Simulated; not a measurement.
# Sb on the Mg site in MgF₂: how the atoms around it move

Sb on the Mg site in MgF₂, a crystal with space group P4₂/mnm: charge state +1, in a supercell of 72 atoms. The atoms were relaxed with PBEsol.

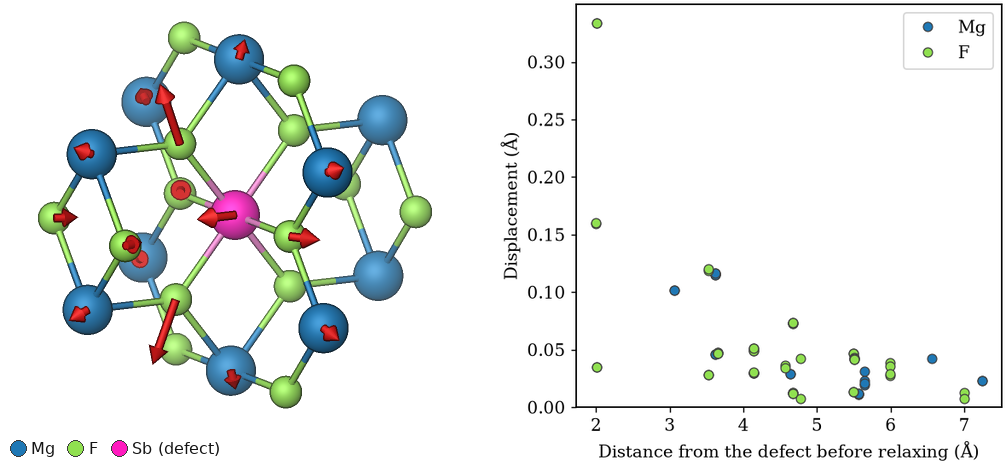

Left: the surroundings of the defect before relaxing, with arrows 4 times as long as the displacements. Right: how far each other atom moves.

The nearest neighbours of the Sb atom are six F. Their distance from it grows from 2.00 to 2.17 Å on average. Sb itself leaves the site's centre by 0.22 Å. The largest displacement of another atom is 0.33 Å; beyond 4.6 Å, half the shortest distance between a defect and its periodic image, no atom moves by more than 0.08 Å.

Cost of the run (relaxation of atoms, PBEsol, Mg23SbF48, 72 atoms, charge +1, k-mesh 1×1×1, cutoff 420 eV): 90 s of wall time on 4 threads of Arm Neoverse V1, shared host.
